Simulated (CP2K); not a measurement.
## NEXAFS of sulfur hexafluoride from linear-response TDDFT

Wanted: line positions and strengths at the F K edge of sulfur hexafluoride. Measured (photoion yield, calibrated to He-like O K-gamma, reported in A new benchmark of soft X-ray transition energies of Ne, CO2, and SF6: paving a pathway towards ppm accuracy, pmc:8888507, 2022): F 1s → a1g at 688.448 eV.

Method: linear-response TDDFT with core-valence separation, all-electron GAPW, in CP2K 2026.2.

## Step 1: The structure

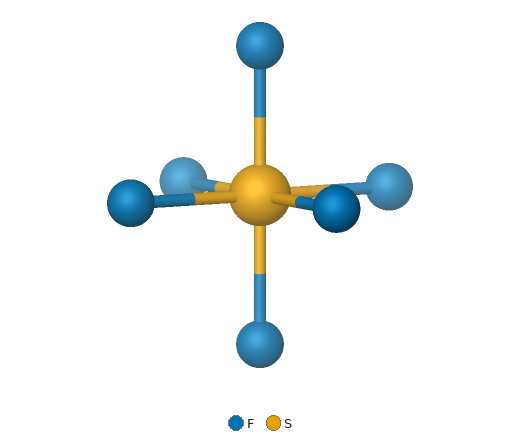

The starting structure, seen tilted (fluorine blue, sulfur orange).

Bond lengths: F1–S2 1.580 Å, S2–F3 1.580 Å, S2–F4 1.580 Å, S2–F5 1.580 Å, S2–F6 1.580 Å, S2–F7 1.580 Å. Angles: F1–S2–F3 180.0°, F1–S2–F4 90.0°, F1–S2–F5 90.0°, F1–S2–F6 90.0°, F1–S2–F7 90.0°, F3–S2–F4 90.0°, F3–S2–F5 90.0°, F3–S2–F6 90.0°, F3–S2–F7 90.0°, F4–S2–F5 180.0°, F4–S2–F6 90.0°, F4–S2–F7 90.0°, F5–S2–F6 90.0°, F5–S2–F7 90.0°.

## Step 2: Relaxing the start structure

The start structure is a rough guess, built from the bonding pattern.

Input file run.inp:

```
&GLOBAL
  PROJECT mol
  RUN_TYPE GEO_OPT
  PRINT_LEVEL LOW
&END GLOBAL
&MOTION
  &GEO_OPT
    OPTIMIZER BFGS
    MAX_ITER 60
    MAX_FORCE 6.0E-4
    MAX_DR 6.0E-3
    RMS_DR 3.0E-3
  &END GEO_OPT
&END MOTION
&FORCE_EVAL
  &DFT
    BASIS_SET_FILE_NAME BASIS_MOLOPT_UZH
    POTENTIAL_FILE_NAME POTENTIAL_UZH
    CHARGE 0
    &MGRID
      CUTOFF 320
      REL_CUTOFF 40
    &END MGRID
    &SCF
      EPS_SCF 1.0E-6
      MAX_SCF 60
    &END SCF
    &XC
      &XC_FUNCTIONAL PBE
      &END XC_FUNCTIONAL
    &END XC
  &END DFT
  &SUBSYS
    &CELL
      ABC 11 11 11
      PERIODIC XYZ
    &END CELL
    &TOPOLOGY
      &CENTER_COORDINATES
      &END CENTER_COORDINATES
    &END TOPOLOGY
    &COORD
      F     1.580000    0.000000    0.000000
      S     0.000000    0.000000    0.000000
      F    -1.580000    0.000000    0.000000
      F     0.000000    1.580000    0.000000
      F     0.000000   -1.580000    0.000000
      F     0.000000    0.000000    1.580000
      F     0.000000    0.000000   -1.580000
    &END COORD
    &KIND F
      BASIS_SET TZV2P-MOLOPT-PBE-GTH-q7
      POTENTIAL GTH-PBE-q7
    &END KIND
    &KIND S
      BASIS_SET TZV2P-MOLOPT-PBE-GTH-q6
      POTENTIAL GTH-PBE-q6
    &END KIND
  &END SUBSYS
&END FORCE_EVAL
```

Started as:

```
OMP_NUM_THREADS=2 cp2k.psmp -i run.inp -o run.out
```

Numbers of over 12 decimals in the logs are rounded to 6 here.

The program printed:

```text
 [... set-up and first SCF ...]
    11 DIIS/Diag.  0.17E-05    0.8     0.00000084      -155.6393229509 -1.89E-10
  *** SCF run converged in    11 steps ***
  Electronic density on regular grids:        -47.9999851802        0.0000148198
  Core density on regular grids:               47.9999999988       -0.0000000012
  Total charge density on r-space grids:        0.0000148186
  Total charge density g-space grids:           0.0000148186
  Overlap energy of the core charge distribution:               2.09715e-08
[...]
Total charge density on r-space grids:        0.0000120070
  Total charge density g-space grids:           0.0000120070
  Overlap energy of the core charge distribution:               1.63247e-08
  Self energy of the core charge distribution:               -410.292610
  Core Hamiltonian energy:                                    114.547784
  Hartree energy:                                             170.532149
  Exchange-correlation energy:                                -30.426883
  Total energy:                                              -155.639559
 ENERGY| Total FORCE_EVAL ( QS ) energy [hartree]           -155.639559
```

Run time: 39 s. Hardware: 2 threads of Arm Neoverse V2, shared host; peak memory 0.74 GiB; 64 s of CPU time.

The optimisation converged. Bond lengths (Å): F1–S2 1.589, S2–F3 1.589, S2–F4 1.589, S2–F5 1.589, S2–F6 1.589, S2–F7 1.589.

## Step 3: F K edge, PBEh(45%), aug-cc-pVDZ

One atom of each bonding pattern is excited: F1 (bonded to S), counted 6 times.

Input file run.inp:

```
&GLOBAL
  PROJECT mol
  RUN_TYPE ENERGY
  PRINT_LEVEL LOW
&END GLOBAL
&FORCE_EVAL
  &DFT
    BASIS_SET_FILE_NAME EMSL_BASIS_SETS
    POTENTIAL_FILE_NAME POTENTIAL
    AUTO_BASIS RI_XAS MEDIUM
    CHARGE 0
    &MGRID
      CUTOFF 300
      REL_CUTOFF 50
      NGRIDS 5
    &END MGRID
    &QS
      METHOD GAPW
    &END QS
    &POISSON
      PERIODIC NONE
      PSOLVER WAVELET
    &END POISSON
    &SCF
      SCF_GUESS ATOMIC
      EPS_SCF 1.0E-07
      MAX_SCF 60
    &END SCF
    &XC
      &XC_FUNCTIONAL
        &HYB_GGA_XC_PBEH
          _BETA 0.45
        &END HYB_GGA_XC_PBEH
      &END XC_FUNCTIONAL
      &HF
        FRACTION 0.45
        &MEMORY
          MAX_MEMORY 3600
        &END MEMORY
      &END HF
    &END XC
    &XAS_TDP
      &DONOR_STATES
        DEFINE_EXCITED BY_INDEX
        ATOM_LIST 1
        STATE_TYPES 1s
        N_SEARCH 11
        LOCALIZE
      &END DONOR_STATES
      TAMM_DANCOFF T
      N_EXCITED 30
      GRID F 150 200
      &KERNEL
        RI_REGION 3
        &XC_FUNCTIONAL
          &HYB_GGA_XC_PBEH
            _BETA 0.45
          &END HYB_GGA_XC_PBEH
        &END XC_FUNCTIONAL
        &EXACT_EXCHANGE
          FRACTION 0.45
        &END EXACT_EXCHANGE
      &END KERNEL
    &END XAS_TDP
    &LOCALIZE
    &END LOCALIZE
  &END DFT
  &SUBSYS
    &CELL
      ABC 12 12 12
      PERIODIC NONE
    &END CELL
    &TOPOLOGY
      &CENTER_COORDINATES
      &END CENTER_COORDINATES
    &END TOPOLOGY
    &COORD
      F     1.589398    0.000000    0.000000
      S    -0.000000   -0.000000   -0.000000
      F    -1.589398   -0.000000   -0.000000
      F     0.000000    1.589398    0.000000
      F    -0.000000   -1.589398   -0.000000
      F     0.000000    0.000000    1.589398
      F    -0.000000   -0.000000   -1.589398
    &END COORD
    &KIND F
      BASIS_SET aug-cc-pVDZ
      POTENTIAL ALL
    &END KIND
    &KIND S
      BASIS_SET aug-cc-pVDZ
      POTENTIAL ALL
    &END KIND
  &END SUBSYS
&END FORCE_EVAL
```

The program printed:

```text
[banner, memory and clock lines left out]
 [... set-up lines ...]
 [... banner ...]
 TOTAL NUMBERS AND MAXIMUM NUMBERS
  Total number of            - Atomic kinds:                                   2
                             - Atoms:                                          7
                             - Shell sets:                                    56
                             - Shells:                                        65
                             - Primitive Cartesian functions:                126
                             - Cartesian basis functions:                    179
                             - Spherical basis functions:                    165
  Maximum angular momentum of the orbital basis functions:                     2
 SCF PARAMETERS         Density guess:                                    ATOMIC
                        max_scf:                                              60
                        max_scf_history:                                       0
                        max_diis:                                              4
                        eps_scf:                                        1.00E-07
                        eps_scf_history:                                0.00E+00
                        eps_diis:                                       1.00E-01
                        eps_eigval:                                     1.00E-05
                        level_shift [a.u.]:                             0.000000
                        Mixing method:                           DIRECT_P_MIXING
                        No outer SCF
 Extrapolation method: initial_guess
 Number of electrons:                                                         70
 Number of occupied orbitals:                                                 35
 Number of molecular orbitals:                                                35
 Number of orbital functions:                                                165
 Number of independent orbital functions:                                    165
 SCF WAVEFUNCTION OPTIMIZATION
  Step     Update method      Time    Convergence         Total energy    Change
     1 P_Mix/Diag. 0.40E+00    9.5     0.49836573      -998.1666282576 -9.98E+02
     2 P_Mix/Diag. 0.40E+00    2.1     0.24714614      -997.3990425477  7.68E-01
     3 P_Mix/Diag. 0.40E+00    2.1     0.15304039      -997.0073273886  3.92E-01
     4 P_Mix/Diag. 0.40E+00    2.0     0.09809975      -996.8045961464  2.03E-01
     5 DIIS/Diag.  0.63E-02    2.1     0.07187539      -996.6951471178  1.09E-01
     6 DIIS/Diag.  0.29E-02    2.1     0.00321680      -996.5491005121  1.46E-01
     7 DIIS/Diag.  0.66E-02    2.1     0.00526682      -996.5489868808  1.14E-04
     8 DIIS/Diag.  0.35E-03    2.1     0.00022514      -996.5491297614 -1.43E-04
     9 DIIS/Diag.  0.45E-04    2.1     0.00002120      -996.5491301696 -4.08E-07
    10 DIIS/Diag.  0.20E-04    2.1     0.00000834      -996.5491301721 -2.43E-09
    11 DIIS/Diag.  0.64E-05    2.1     0.00000309      -996.5491301726 -4.99E-10
    12 DIIS/Diag.  0.89E-06    2.1     0.00000065      -996.5491301726 -3.96E-11
    13 DIIS/Diag.  0.86E-07    2.0     0.00000008      -996.5491301726 -2.05E-12
  *** SCF run converged in    13 steps ***
  Electronic density on regular grids:        -44.6851719017       25.3148280983
  Core density on regular grids:               70.0000000000        0.0000000000
  Hard and soft densities (Lebedev):         -118.0897818961      -92.7749653778
  Total Rho_soft + Rho1_hard - Rho1_soft      -69.9999884201
  Total charge density (r-space):               0.0000115799
  Total Rho_soft + Rho0_soft (g-space):         0.0000108890
  Overlap energy of the core charge distribution:               6.44243e-08
  Self energy of the core charge distribution:               -799.323830
  Core Hamiltonian energy:                                   -256.272216
  Hartree energy:                                             103.005246
  Exchange-correlation energy:                                -15.284568
  Hartree-Fock Exchange energy:                               -38.450599
  GAPW| Exc from hard and soft atomic rho1:                   -34.204977
  GAPW| local Eh = 1 center integrals:                         43.981814
  Total energy:                                              -996.549130
  !===========================================================================!
  !                              XAS TDP                                      !
  !    Starting TDDFPT driven X-rays absorption spectroscopy calculations     !
  !===========================================================================!
  # Create and initialize the XAS_TDP environment
 LOCALIZE| The spread relative to a set of orbitals is computed
 LOCALIZE| Orbitals to be localized: Those with index between          1 and       11
 LOCALIZE| Spread defined by the Berry phase operator
 LOCALIZE| Optimal unitary transformation generated by Jacobi algorithm
  XAS_TDP| Reference calculation: Restricted Closed-Shell Kohn-Sham
  XAS_TDP| Tamm-Dancoff Approximation (TDA): On
  XAS_TDP| Transition Dipole Representation: VELOCITY
  XAS_TDP| EPS_PGF_XAS: 1.0E-05 (= EPS_PGF_ORB)
  XAS_TDP| EPS_FILTER: 1.0E-10
  XAS_TDP| Radial Grid(s) Info: Kind,  na,  nr
                                   F, 150, 200
  XAS_TDP| RI Region's Radius:  3.00 Ang
  XAS_TDP| XC Kernel Functional(s) used for the kernel:
 [... set-up lines ...]
  XAS_TDP| Exact Exchange Kernel: Yes
  EXACT_EXCHANGE| Scale: 0.450
  EXACT_EXCHANGE| Potential : Coulomb
  EXACT_EXCHANGE| EPS_SCREENING: 1.0E-08
  XAS_TDP| Overlap matrix occupation:  1.00
  # Localizing core orbitals for better identification
    Spread Functional     sum_in -w_i ln(|z_in|^2)    sum_in w_i(1-|z_in|^2)
                          sum_in w_i(1-|z_in|^2)/n
    Initial Spread (Berry) :                59.8016836379       46.2536455413
                                             4.2048768674
    Localization by iterative Jacobi rotation
    Localization  for spin   1 converged in   3435 iterations
    Spread Functional     sum_in -w_i ln(|z_in|^2)    sum_in w_i(1-|z_in|^2)
                          sum_in w_i(1-|z_in|^2)/n
    Total Spread (Berry) :                   1.0535982414        1.0514527841
                                             0.0955866167
  # Diagonalize localized MOs wrt the KS matrix in the subspace of each excited
    atom for better donor state identification.
  # Assign the relevant subset of the   11  lowest energy MOs to excited atoms
                    Associated    Associated        Distance to   MO spread (Ang^2)
  Spin  MO index    atom index     atom kind    MO center (Ang)   -w_i ln(|z_ij|^2)
     1         4             1             F          7.809E-05           1.171E-02
  # Integrating the xc kernel on the atomic grids ...
      Excited atom, natoms in RI_REGION:
                 1                    6
  # Computing the RI 3-center Coulomb integrals ...
  # Computing the RI 3-center Exchange integrals for batch    1(/   1) of 1 atoms of kind: F
  # Start of calculations for donor state of type 1s for atom   1 of kind F
    The following localized MO(s) have been associated with the donor state(s)
    based on the overlap with the components of a minimal STO basis:
                                             Spin   MO index     overlap(sum)
                                                1          4          0.99799
    The next best overlap for spin 1 is 0.00000 for MO with index    1
    Mulliken population analysis retricted to the associated MO(s) yields:
                                                  Spin  MO index     charge
                                                     1         4      0.998
    Calculations done:
    First singlet XAS excitation energy (eV):                681.072017
  !===========================================================================!
  !     End of TDDFPT driven X-rays absorption spectroscopy calculations      !
  !===========================================================================!
 ENERGY| Total FORCE_EVAL ( QS ) energy [hartree]           -996.549130
```

Run time: 42 s. Hardware: 2 threads; peak memory 1.6 GiB.

165 basis functions. The leading line of an atom is its first one with 35 % of the strongest within 2.5 eV of its lowest line over the strength cut. The first lines with a strength over 0.0015, states within 0.01 eV together:

```
                     atom  energy (eV)  states  strength, one atom
F1 (bonded to S), 6 alike       681.07       1              0.0346
                                686.65       1              0.0055
                                686.86       1              0.0055
                                687.27       2              0.0119
                                688.22       1              0.0018
                                689.85       1              0.0016
                                690.24       2              0.0121
```

On this uncorrected scale the thresholds (GW2X ionisation energy less its shift, from the run below) lie at F1 687.9 eV; lines above them are discretised continuum.

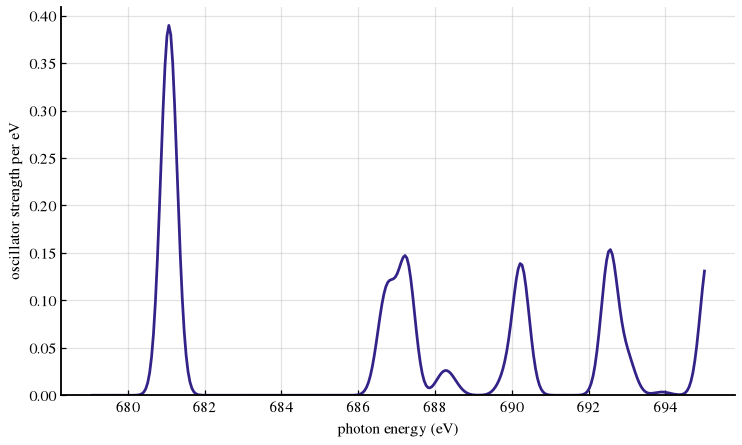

The F K spectrum of all atoms, Gaussian full width 0.5 eV.

## Step 4: GW2X correction, F K edge

Changed: GW2X switched on. The orbitals of the earlier run with this functional and basis are copied in, so most of the SCF is skipped.

run.inp, as its differences from that of step 3:

```diff
@@ -24,3 +24,3 @@
     &SCF
-      SCF_GUESS ATOMIC
+      SCF_GUESS RESTART
       EPS_SCF 1.0E-07
@@ -63,2 +63,4 @@
       &END KERNEL
+      &GW2X
+      &END GW2X
     &END XAS_TDP
```

The program printed:

```text
 [... SCF ...]
 Total energy:                                              -996.549130
 [...]
  # Start of calculations for donor state of type 1s for atom   1 of kind F
    The following localized MO(s) have been associated with the donor state(s)
    based on the overlap with the components of a minimal STO basis:
                                             Spin   MO index     overlap(sum)
                                                1          2          0.99799
    The next best overlap for spin 1 is 0.00000 for MO with index    1
    Mulliken population analysis retricted to the associated MO(s) yields:
                                                  Spin  MO index     charge
                                                     1         2      0.998
    - GW2X correction for donor MO with spin  1 and MO index    2:
                             iteration                convergence (eV)
                                     1                       19.608475
                                     2                        4.310842
                                     3                        0.080139
                                     4                        0.000024
      Final GW2X shift for this donor MO (eV):   6.298793
    Calculations done:
    First singlet XAS excitation energy (eV):                687.370809
    Ionization potentials for XPS (GW2X):                    694.234471
  !===========================================================================!
  !     End of TDDFPT driven X-rays absorption spectroscopy calculations      !
  !===========================================================================!
 ENERGY| Total FORCE_EVAL ( QS ) energy [hartree]           -994.054762
```

Elapsed: 18 s, on 2 threads; peak memory 1.6 GiB; 31 s of CPU time.

The closing ENERGY line (-994.055 Ha) differs from the SCF total energy (-996.549 Ha); it is printed after the GW2X step and isn't used here.

Against PBEh(45%) in aug-cc-pVDZ, the leading line moves by +6.30 eV, to 687.37 eV.

```
atom  GW2X shift (eV)  core ionisation energy (eV)  leading line (eV)  term value (eV)
  F1             6.30                       694.23             687.37             6.86
```

## Step 5: Another functional, F K edge

Changed: functional from PBEh(45%) to PBE.

run.inp, as its differences from that of step 3:

```diff
@@ -30,12 +30,5 @@
       &XC_FUNCTIONAL
-        &HYB_GGA_XC_PBEH
-          _BETA 0.45
-        &END HYB_GGA_XC_PBEH
+        &PBE
+        &END PBE
       &END XC_FUNCTIONAL
-      &HF
-        FRACTION 0.45
-        &MEMORY
-          MAX_MEMORY 3600
-        &END MEMORY
-      &END HF
     &END XC
@@ -55,9 +48,5 @@
         &XC_FUNCTIONAL
-          &HYB_GGA_XC_PBEH
-            _BETA 0.45
-          &END HYB_GGA_XC_PBEH
+          &PBE
+          &END PBE
         &END XC_FUNCTIONAL
-        &EXACT_EXCHANGE
-          FRACTION 0.45
-        &END EXACT_EXCHANGE
       &END KERNEL
```

The program printed:

```text
 [... SCF ...]
 Total energy:                                              -996.509963
 [...]
  # Start of calculations for donor state of type 1s for atom   1 of kind F
    The following localized MO(s) have been associated with the donor state(s)
    based on the overlap with the components of a minimal STO basis:
                                             Spin   MO index     overlap(sum)
                                                1          4          0.99736
    The next best overlap for spin 1 is 0.00000 for MO with index    1
    Mulliken population analysis retricted to the associated MO(s) yields:
                                                  Spin  MO index     charge
                                                     1         4      0.998
    Calculations done:
    First singlet XAS excitation energy (eV):                659.255273
  !===========================================================================!
  !     End of TDDFPT driven X-rays absorption spectroscopy calculations      !
  !===========================================================================!
 ENERGY| Total FORCE_EVAL ( QS ) energy [hartree]           -996.509963
```

It took 28 s on 2 threads; peak memory 1 GiB.

(Part 1 of 2 ends here.)

[Banner, clock and machine lines of the logs are left out without a mark of their own.]

[Logs are printed without paths, hosts, clocks, repeated set-up lines and the standing remarks that a program may print on its own settings, such as how far it seeks lower states.]

[Hosts, paths, dates, database ids (printed as entryN), source tags and the programs' standing remarks are cut or masked in the printed files.]
